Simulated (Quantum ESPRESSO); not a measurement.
Consider LiF (Griceite, Fm-3m).

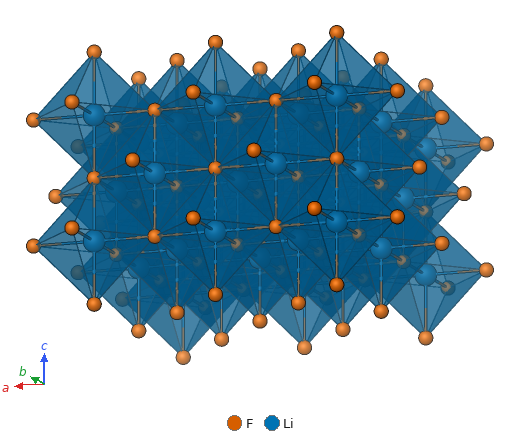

The structure (fluorine orange, lithium blue). 2×2×1 conventional cells are drawn. Some periodic images of atoms are drawn too.

```cif
data_structure
_symmetry_space_group_name_H-M 'P 1'
_symmetry_Int_Tables_number 1
_cell_length_a 2.8482
_cell_length_b 2.8482
_cell_length_c 2.8482
_cell_angle_alpha 60.000
_cell_angle_beta 60.000
_cell_angle_gamma 60.000
_cell_volume 16.34
loop_
_atom_site_label
_atom_site_type_symbol
_atom_site_fract_x
_atom_site_fract_y
_atom_site_fract_z
_atom_site_occupancy
F1 F 0.50000 0.50000 0.50000 1
Li2 Li 0.00000 0.00000 0.00000 1
```

Absorber: atom 1, with 6 Li at 2.01 Å (octahedral, site symmetry m-3m). Method: Quantum ESPRESSO XSpectra, PBE, full core hole (charged cell), 16-atom cell with 5.7 Å between holes, 5×5×5 k points, dipole transitions, Lorentzian half width 0.3 eV up to 4 eV, rising linearly to 2.5 eV at 25 eV (counted from xe0, 3.8 eV below the zero used here).

**Question.** Where do the maxima of the F K edge fall?

Main maxima up to 24 eV above the zero (height): 5.4 eV (2.39). A K edge sees empty p states on the absorber. The total-energy difference plus the lowest empty eigenvalue puts the zero at 697.29 eV. One term is added: -9.97 eV, since the hole is spin-paired here and a spin-polarised one costs that much less in the free atom (computed apart). The photon energy is then 687.32 eV. The functional and the charged cell's background leave an error of a few eV in such absolute values.

The F K spectrum (energy from the lowest empty level; intensity scaled to a mean of 1 over the first 20 eV; the points at xe0, where the cut of filled states can leave a spike, are interpolated):

| E (eV) | intensity |
| --- | --- |
| -2.0 | 0.04 |
| -0.5 | 0.08 |
| 1.0 | 0.36 |
| 2.5 | 1.69 |
| 4.0 | 2.33 |
| 5.5 | 2.37 |
| 7.0 | 1.66 |
| 8.5 | 1.08 |
| 10.0 | 0.95 |
| 11.5 | 0.86 |
| 13.0 | 0.54 |
| 14.5 | 0.41 |
| 16.0 | 0.36 |
| 17.5 | 0.36 |
| 19.0 | 0.41 |
| 20.5 | 0.52 |
| 22.0 | 0.65 |
| 23.5 | 0.80 |
| 25.0 | 0.98 |
| 26.5 | 1.12 |
| 28.0 | 1.05 |
| 29.5 | 0.83 |
| 31.0 | 0.64 |

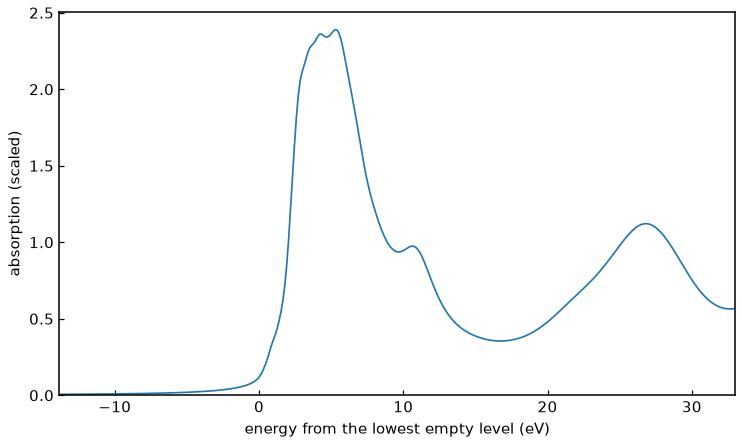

The F K edge.

The holes are only 5.7 Å apart, so the shape is probably not converged with cell size; no larger cell was run here. Lifetime broadening is put in by hand, and intensities beyond about 20 eV depend on it and on the partial waves; weight that the partial waves miss at high energy is lost. The structure is a published determination, not relaxed.

Run times and hardware (PBE, LiF, cutoff 57 Ry), on shared hosts:

| program | run | atoms | k-mesh | core hole | hardware | wall time |
| --- | --- | --- | --- | --- | --- | --- |
| Quantum ESPRESSO's pw.x | SCF | 2 | 11×11×11 | – | 8 MPI ranks of Arm Neoverse N1 | 2.6 s |
| Quantum ESPRESSO's pw.x | SCF | 16 | 4×4×4 | FCH | 8 MPI ranks of Arm Neoverse N1 | 30 s |
| Quantum ESPRESSO's xspectra.x | a stored spectrum broadened anew | 16 | 5×5×5 | FCH | 1 thread of Arm Neoverse N1 | 2.3 s |

Each time is that of one step. Some steps read the files of earlier runs, which need not all be listed here.

[Banner, clock and machine lines of the logs are left out without a mark of their own.]

[Logs are printed without paths, hosts, clocks, repeated set-up lines and the standing remarks that a program may print on its own settings, such as how far it seeks lower states.]

[Hosts, paths, dates, database ids (printed as entryN), source tags and the programs' standing remarks are cut or masked in the printed files.]

[Lists of maxima count a maximum above −3 eV only where it reaches 4 % of the highest in the window and stands out from its surroundings by 2 % of it (1.5 % where it reaches 55 %); shoulders and weaker maxima are passed over, and of the rest the first, up to two pre-edge ones and the few strongest are named.]

[This study's Quantum ESPRESSO runs used version 7.5.]
